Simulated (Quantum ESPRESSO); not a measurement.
# Infrared lines of KI

KI, cubic, space group Pm3̄m (No. 221); a = 4.121 Å. Zone-centre modes computed with LDA in Quantum ESPRESSO (a plane-wave cutoff of 980 eV and 6 × 6 × 6 k-points), at the computed lattice constants. Each line is drawn with a width of 4 cm⁻¹, chosen for the plot; the lines are those of transverse modes, and the longitudinal ones of polar modes lie higher.

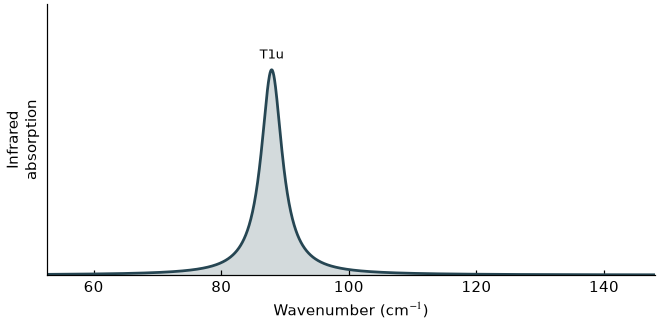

With two atoms in the primitive cell there are 3 optical modes. The two transverse ones lie at 87.9 cm⁻¹; the longitudinal one is lifted by its electric field.

KI normally takes another structure (Fm3̄m).

Wall times in the study that this comes from, which may hold more runs than are used here (LDA, KI, 2 atoms, k-mesh 6×6×6, cutoff 72 Ry), on shared hosts:

| program | run | hardware | wall time |
| --- | --- | --- | --- |
| Quantum ESPRESSO's pw.x | SCF | 4 MPI ranks of Arm Neoverse V1 | 5.9 s |
| Quantum ESPRESSO's ph.x | phonons by linear response | 4 MPI ranks of Arm Neoverse V1 | 87 s |
| Quantum ESPRESSO's dynmat.x | zone-centre modes, IR and Raman | 1 thread of Arm Neoverse V1 | 0.45 s |

Each time is that of one step. Some steps read the files of earlier runs, which need not all be listed here.

[This study's Quantum ESPRESSO runs used version 7.5.]
